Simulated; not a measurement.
# S_i (4-fold void) (0) in a 54-atom cell of ZnS (F-43m), part 2 of 2

Wanted: the geometry of S_i (4-fold void) at charge 0 in ZnS (F-43m), and the states that it brings. We take a cell of 54 host atoms with 1 S put in.

Plane-wave PAW DFT, r2SCAN; relaxation and single points of a defect supercell.

So far: The starting structure; Geometry, r2SCAN.

**2. Geometry, r2SCAN (continued)**

Level of this step: plane-wave PAW DFT, r2SCAN; relaxation of all atoms of a defect supercell; PAW set soft_1.

The steps of the relaxation:

```
step  energy less that of the first step (eV)  largest force component (eV/Å)
   1                                   0.0000                          2.6572
   2                                  -1.4324                          1.1509
   3                                  -2.1990                          0.5092
   4                                  -2.3542                          0.7391
   5                                  -2.4682                          0.2680
   6                                  -2.5966                          1.2173
   7                                  -2.8242                          1.2833
   8                                  -3.0480                          1.1886
   9                                  -3.4320                          0.6832
  10                                  -3.6786                          0.5419
  11                                  -3.9490                          0.2871
  12                                  -4.1628                          0.1987
  13                                  -4.3135                          0.3204
  14                                  -4.4496                          0.2791
  15                                  -4.5504                          0.3373
  16                                  -4.5533                          0.6902
  17                                  -4.5923                          0.0999
  18                                  -4.5939                          0.0525
  19                                  -4.5952                          0.0295
  20                                  -4.5955                          0.0164
```

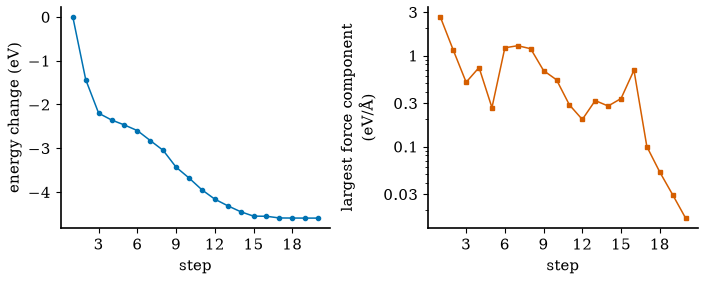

Energy and largest force along the relaxation.

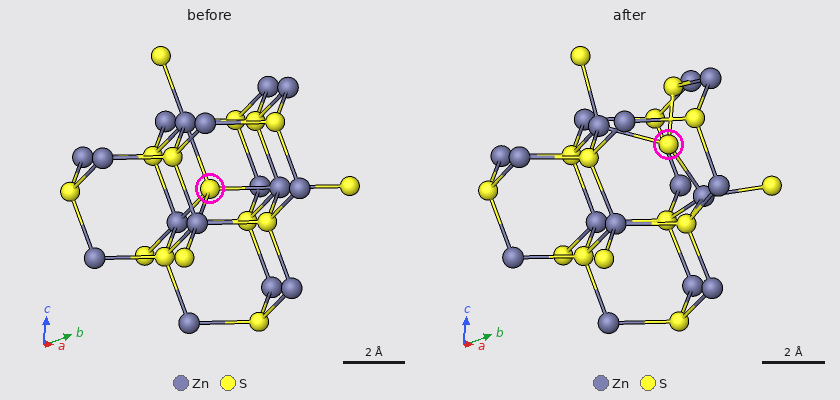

Before and after: the atoms that start within 5 Å of the centre. S55, which moves most, is ringed if it is among them.

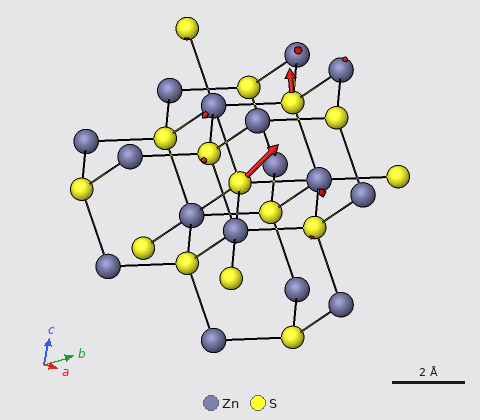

Displacements in the relaxation from the typed sites near the centre, scaled, the mean shift taken out; the longest in the cell stands for 1.91 Å.

The atoms that moved most (Å, from the sites as typed, ahead of the random displacement, the mean shift of all atoms taken out):

```
atom      dx      dy      dz  length
 S55   1.790   0.310   0.573   1.905
 S54   0.822   0.295  -0.577   1.047
 Zn5  -0.236  -0.249   0.168   0.382
Zn37   0.134  -0.263  -0.174   0.342
Zn13  -0.304   0.096  -0.004   0.318
 S12  -0.180   0.124   0.045   0.223
 Zn1   0.188   0.105   0.002   0.215
 S50   0.085   0.133  -0.035   0.162
```

The largest force component ends at 0.0164 eV/Å, within the tolerance of 0.02 eV/Å. The energy fell by 4.60 eV, counted from the randomly displaced start.

Neighbours of S55 at the end:

```
atom  distance (Å)
 S54         2.075
 Zn5         2.232
Zn13         2.355
 Zn1         2.804
 S16         2.919
 S12         3.233
 S18         3.292
Zn35         3.505
```

Among the atoms that came to bonding distance: S54–S55 2.08 Å (from 2.70).

**3. Levels and charges at this geometry**

Defect states can disperse in a cell of this size, so the energy is taken again at a 2×2×2 shifted mesh, on the relaxed structure. This run also reports how far each state near the gap is spread.

The sampling is now a 2×2×2 shifted mesh.

q0.point/input.yaml

```yaml
crystal:
  checkpoint: "../q0.relax.run"
  host: checkpoint
basis:
  ecutwfc: 500
  xc_grid: 2
hamiltonian:
  xc: r2scan
  pseudopotentials: { kind: paw, paw: { folder: soft_1 } }
kpoints:
  mp_grid: { grid: [2, 2, 2], shift: [0.5, 0.5, 0.5] }
scf:
  occupations: { method: fermi_dirac, width: 0.01 }
  max_iter: 60
output:
  forces: true
  eigenvalues: true
  charged_corrections:
    epsilon: 6.09
    static_epsilon: 9.21
    defect_position: [0.083333, 0.75, 0.75]
  eigenstates: { localisation: true }
  populations: true
  band_densities: [{ bands: [v1, v1] }, { bands: [c1, c1] }]
  write_density: true
  write_potential: true
  volumetric_format: npy
checkpoint:
  read: "../q0.relax.run"
  write: "../q0.point.run"
  compress: false
  write_wavefunctions: false
  write_every: 100000
```

The run is started by

```bash
$ dft run input.yaml --threads 8 --pin off --max-ram 15073MiB --backend cpu --events-out ev --progress --plain --runs-dir out
```

Numbers of over 12 decimals in the logs are rounded to 6 here.

The program printed:

```text
[...]
crystal.checkpoint: the structure is that of <dir>, a `relax` run, at its step 20: its result, under r2scan at a charge of 0 e; 55 atoms read, 0 with a starting moment; crystal.structure_sha256 for this input is
[...]
Crystal: 55 atoms, lattice volume = 1057.178 Å³
Basis set: ecut = 500 eV, 26813 PW (Γ), exchange–correlation on 180×180×180 points (8 copies of the dense FFT grid, shifted against one another)
Bands: 301, of which v1, the nominal top of the filled ones, is band 246 counted from 1 (245 counted from 0)
Symmetry: 1 space group operations
[...]
k-points: 4 of 8 (time reversal used)
[...]
Stability of the state it starts from, as read at its close in the unpolarized treatment: not read negative (Ritz values of 1 − χ₀K, real part plus size of imaginary part, from 1.0 to 1.6, by its mixing steps under no symmetry)
[...]
SCF iter   9: F=-115206.234576 eV  HF=-115206.234576 eV  |F-HF|=1.46e-10  |Δ(HF+E_count)|=   3.34e-8  Δρ=1.39e-6  dr2=2.00e-8  dr2_τ=4.11e-10  ethr=2.03e-11  ⟨swp⟩=9.0  Hψ=8643  notcnv=0
SCF 1 converged in 9 iterations: F = -115206.234576 eV  dr2 = 2.00e-8
[...]
SCF converged after 9 iterations
Free energy (F): -115206.234576 eV
[...]
Internal energy: -115206.234576 eV  (E = F + TS)
E sigma→0 (E₀):  -115206.234576 eV
Fermi energy:    7.621454 eV
[...]
--- Forces (eV/Å), atoms counted from 1 ---
  atom   1  Zn     0.03222644     0.01887844     0.01264178
  atom   2  S     -0.03077172    -0.02491395    -0.00749365
  [... 2 atoms left out ...]
  atom   5  Zn     0.00562378     0.01800932     0.02976708
  [... 4 atoms left out ...]
  atom  10  S     -0.03002777    -0.03035578    -0.03088555
  [... 1 atom left out ...]
  atom  12  S     -0.03298434     0.00702804    -0.00791197
  atom  13  Zn     0.02307168     0.03727406     0.00407967
  [... 2 atoms left out ...]
  atom  16  S     -0.08783864    -0.07283638     0.05433058
  atom  17  Zn     0.02235133     0.02374846     0.02742498
  [... 17 atoms left out ...]
  atom  35  Zn     0.04203357     0.01611574     0.03997492
  [... 12 atoms left out ...]
  atom  48  S     -0.01749933    -0.02469430    -0.02200979
  [... 3 atoms left out ...]
  atom  52  S     -0.00888168    -0.01324862    -0.02217233
  [... 2 atoms left out ...]
  atom  55  S      0.21966928     0.01770142    -0.23807687
  max |Σ_I F_I| component: 3.44e-4 eV/Å
--- Band table (eV) ---
[...]
[... further k-points left out ...]
--- Löwdin populations: 55 sites ---
  site symbol       q [e]
     0     Zn     10.6623
     1      S      7.1336
  [... 2 atoms left out ...]
     4     Zn     10.6652
  [... 4 atoms left out ...]
     9      S      7.1329
  [... 1 atom left out ...]
    11      S      7.1264
    12     Zn     10.6628
  [... 2 atoms left out ...]
    15      S      7.1109
    16     Zn     10.6723
  [... 17 atoms left out ...]
    34     Zn     10.6742
  [... 12 atoms left out ...]
    47      S      7.1239
  [... 3 atoms left out ...]
    51      S      7.1255
  [... 2 atoms left out ...]
    54      S      6.6302
  spilling = 0.010772 (of n_electrons = 492.000000)
--- Band densities, each state counted as filled ---
  window                                       electrons  max residual (eV)  cut levels
  bands: [v1, v1]                               2.000000             3.1e-9           0
  bands: [c1, c1]                               2.000000             3.7e-4           0
```

Run time: 2 min. Hardware: 8 threads of Arm Neoverse V2, shared host; peak memory 7.3 GiB; 15 min of CPU time.

Under r2SCAN at a 2×2×2 shifted mesh the largest force component on this structure is 0.24 eV/Å, so it isn't at rest in these settings.

From eigenstates.tsv, first k-point; energies on the run's zero. The participation number counts the atoms that a state is spread over, of 55; bands count from 0.

```
spin  band  energy (eV)  occupation  participation  largest share on  share
both   240        5.228        2.00           39.6               S28   0.05
both   241        5.273        2.00           42.3               S12   0.05
both   242        5.633        2.00           40.1                S8   0.04
both   243        5.684        2.00           42.2               S12   0.04
both   244        5.918        2.00            7.2               S54   0.30
both   245        6.191        2.00            5.3               S55   0.34
both   246        8.902        0.00           52.6              Zn17   0.02
both   247        9.626        0.00           48.8               Zn1   0.03
both   248        9.701        0.00           44.9              Zn37   0.04
both   249        9.789        0.00           38.9               S55   0.05
both   250        9.861        0.00           43.3               Zn5   0.05
```

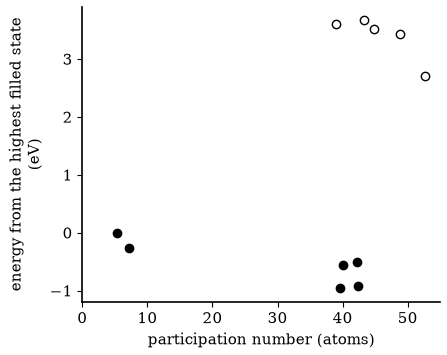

States next to the filling edge at the first k-point: energy against spread. Filled marks are occupied, open marks empty.

Under r2SCAN at the first k-point of a 2×2×2 shifted mesh, the highest filled state is spread over 5 of 55 atoms, and the lowest empty one, 2.71 eV above it, is spread over 53 of 55 atoms.

Löwdin populations of the atoms near the centre, and their excess over far atoms of the same element, which can also hold differences between inequivalent host sites (the log counts sites from 0):

```
atom  distance from the centre (Å)  electrons  excess
 S55                          1.90      6.630  -0.501
Zn13                          2.24     10.663  -0.011
Zn17                          2.38     10.672  -0.001
Zn35                          2.42     10.674   0.001
 Zn5                          2.46     10.665  -0.008
 S48                          2.71      7.124  -0.007
 S16                          2.75      7.111  -0.020
 S10                          2.75      7.133   0.002
```

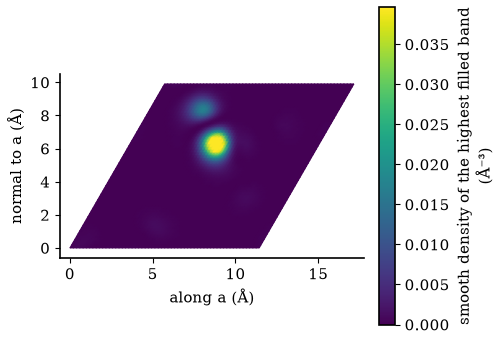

Smooth density of the highest filled band in the ac plane at fractional y = 0.750, through the centre.

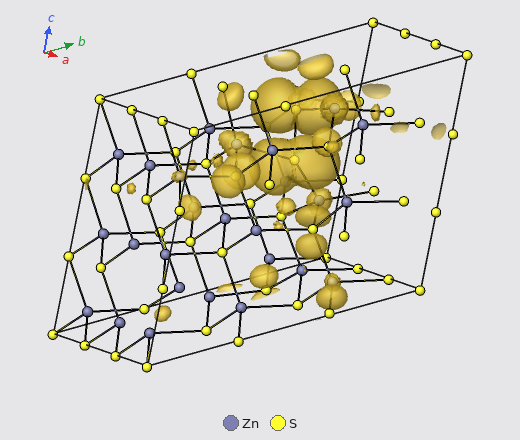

Surface of smooth density of the highest filled band = 0.01 Å⁻³, which holds about 70 % of the integral of its size. Bonds to atoms that aren't drawn are left out.

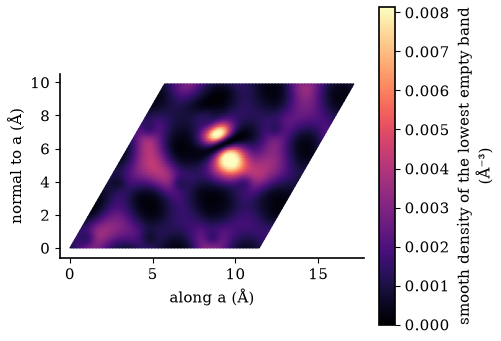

Smooth density of the lowest empty band in the ac plane at fractional y = 0.750, through the centre.

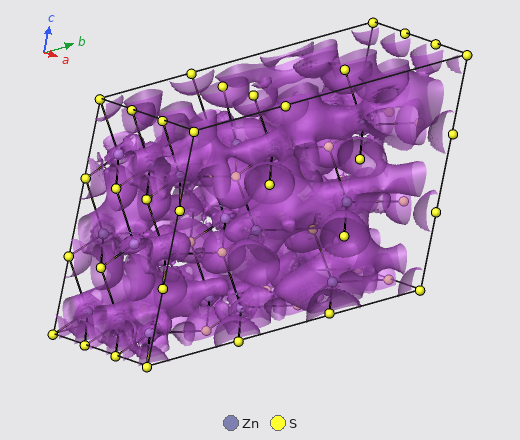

Surface of smooth density of the lowest empty band = 0.0018 Å⁻³, which holds about 70 % of the integral of its size. Bonds to atoms that aren't drawn are left out.

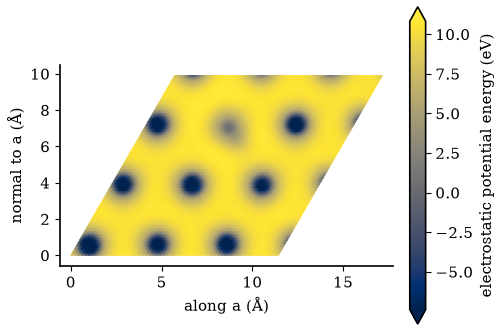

Electrostatic potential energy in the ac plane at fractional y = 0.750, through the centre. With pseudopotentials it is smooth inside the atoms' cores, unlike the true potential.

From the caveats of place-levels on the r2SCAN run of this state at a 2×2×2 shifted mesh, each cut to its opening words:

- charge 0: its alignment with the host at atomic sites is doubtful: a part of the defect, S at [0.8486, 0.9131, 0.0213], stands 3.57 Å off the defect's place or the [...]
- charge 0: the far atoms show a dipole or second moment of the defect's charge, for which the correction takes or leaves out 0.108 eV: further moments aren't read, and [...]

**4. Summary of results**

| Property | Result |
| --- | --- |
| charge | 0 |
| total moment | none, the run has no spin polarisation |
| energy gained in the first finished relaxation of this state as set up | 4.60 eV, from the start as set up |
| largest displacement from the places given at the start | 1.91 Å |
| neighbours of S55 | S 2.08, Zn 2.23, Zn 2.36, Zn 2.80, S 2.92, S 3.23, S 3.29 Å |
| highest filled state at the first k-point | spread over 5 of 55 atoms |
| lowest empty state at the first k-point | 2.71 eV above it, spread over 53 of 55 atoms |

What this shows: At charge 0 the cell relaxes by 4.60 eV from its start (a figure that depends in part on that start) in its first finished relaxation; after the last one (r2SCAN) atoms stand up to 1.91 Å from the places given at the start; at the first k-point the highest filled state is spread over 5 of 55 atoms and the lowest empty one lies 2.71 eV above it. place-levels (r2SCAN) holds charge 0 at 0 μB, and puts (+1/0) at 0.28 eV and (0/−1) at 3.64 eV (no change of the lowest state) above the valence top, with a gap of 2.70 eV. The energy fell by 4.595 eV from the randomly displaced start; against the sites as typed, S55 ends farthest off, by 1.91 Å, once the mean shift is taken out. S55 ends 1.90 Å from where it was put, so the defect's name tells the start alone. Limits: r2SCAN makes the gap too small and tends to spread out bound carriers; force components of up to 0.24 eV/Å remain in a run at the final settings.

[Logs are printed without paths, hosts, clocks, repeated set-up lines and the standing remarks that a program may print on its own settings, such as how far it seeks lower states.]

[Hosts, paths, dates, database ids (printed as entryN), source tags and the programs' standing remarks are cut or masked in the printed files.]

[A defect's name tells the site on which it was built; relaxed atoms can leave that site.]

[For some hosts the program warned that the k-mesh of the response run may be too coarse for force constants and the static dielectric constant; such warnings are not shown here.]
